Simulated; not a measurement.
Run report: Cs₂I₂ (charge +1), single-point calculation

The run: single-point calculation of Cs₂I₂, charge +1, multiplicity 4. Method and program: UKS B3LYP-D4/def2-TZVP.

The geometry comes from this level: B3LYP-D4/def2-SVP.

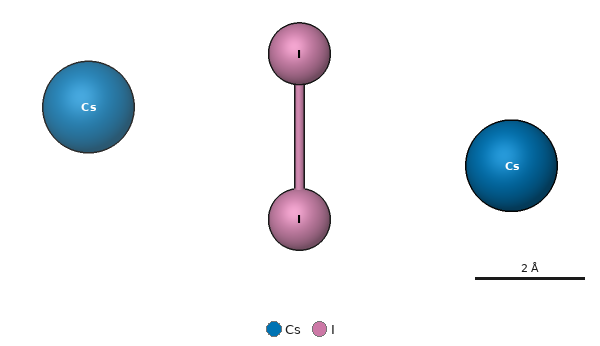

*The structure as given in the input (ball-and-stick view, seen at a tilt). Sticks mark near contacts.*

Bond lengths as drawn: I–I 3.11 Å.

**Input file**
```yaml
crystal:
  periodic: [false, false, false]
  atoms:
    - {symbol: Cs, position_ang: [-1.231729, -2.363142, -3.896985]}
    - {symbol: Cs, position_ang: [1.226178, 2.379053, 3.889040]}
    - {symbol: I, position_ang: [-1.424944, -0.214858, 0.580696]}
    - {symbol: I, position_ang: [1.430485, 0.198947, -0.572751]}
basis:
  gaussian: {orbitals: def2-TZVP, initial_orbitals: start.molden}
total_charge: 1
magnetization: {spin_polarized: true, initial_magnetization: 3}
hamiltonian: {xc: {name: B3LYP}, dispersion: d4}
scf: {omitted_lower_state_checks: [starts]}
output: {orbitals: {seedname: orbitals}}
```

Command:
```bash
dft run in.yaml --threads 4 --pin off --events-out ev --progress --plain --max-ram 3916MiB
```

**What the program printed**
```
Functional definition: B3LYP
  name "B3LYP"
  cite "Stephens, Devlin, Chabalowski & Frisch, J. Phys. Chem. 98, 11623 (1994) doi:10.1021/j100096a001"
  cite "Becke, Phys. Rev. A 38, 3098 (1988) doi:10.1103/PhysRevA.38.3098"
  cite "Lee, Yang & Parr, Phys. Rev. B 37, 785 (1988) doi:10.1103/PhysRevB.37.785"
  cite "Vosko, Wilk & Nusair, Can. J. Phys. 58, 1200 (1980) doi:10.1139/p80-159"
  parameter a0 = 0.2
  parameter ax = 0.72
  parameter ac = 0.81
  exchange = (1 - a0 - ax)*slater_x + ax*b88_x + a0*exact_x
  correlation = (1 - ac)*vwn_rpa_c + ac*lyp_c
these checks for a lower state are left out or cut short: starts
1458 factors; their error is unknown
mean field evaluation 1: about -17299.2856 eV, gradient 3.0e0 eV
mean field evaluation 2: about -17299.3126 eV, gradient 4.2e-2 eV
mean field evaluation 4: about -17299.7628 eV, gradient 1.5e-3 eV
mean field evaluation 8: about -17299.7628 eV, gradient 2.1e-5 eV
mean field -17299.76276635 eV, -635.7545554631 hartree, gradient 5.6e-6 eV, S^2 3.755181; 0 other end points of the search recorded, 0 dependent functions left out
reference -17299.76302166 eV, -635.7545648456 hartree; 35, 32 occupied and 123, 126 virtual orbitals, 1458 factors
Total energy: -17300.26704578 eV, -635.7730873903 hartree
Checks for a lower state left out: starts
```

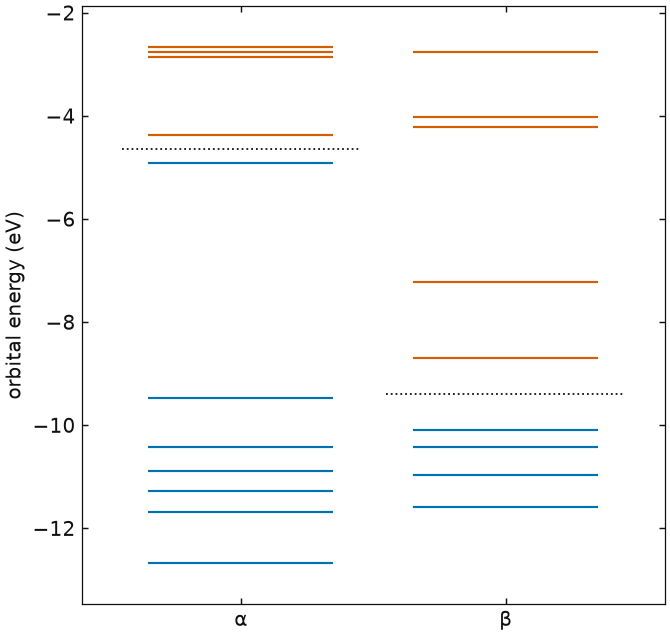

*Orbital energies near the frontier for α and β spins; the dotted line parts filled from empty levels, and levels within 0.02 eV of each other stand side by side.*

α: highest filled −4.90 eV, lowest empty −4.36 eV, 0.54 eV apart; β: highest filled −10.09 eV, lowest empty −8.69 eV, 1.40 eV apart.

**Summary**

```tsv
quantity	value
outcome	converged
total energy	−17300.2670 eV
mean-field energy	−17299.7630 eV
dispersion energy	−0.5040 eV
⟨S²⟩	3.755
SCF solution under orbital rotations	stable
HOMO (either spin)	−4.90 eV
LUMO (either spin)	−8.69 eV
hardware	4 threads of Arm Neoverse V1, 23 GiB of memory available, shared host
wall time	18 s (CPU time 69 s)
peak memory	0.94 GiB
```
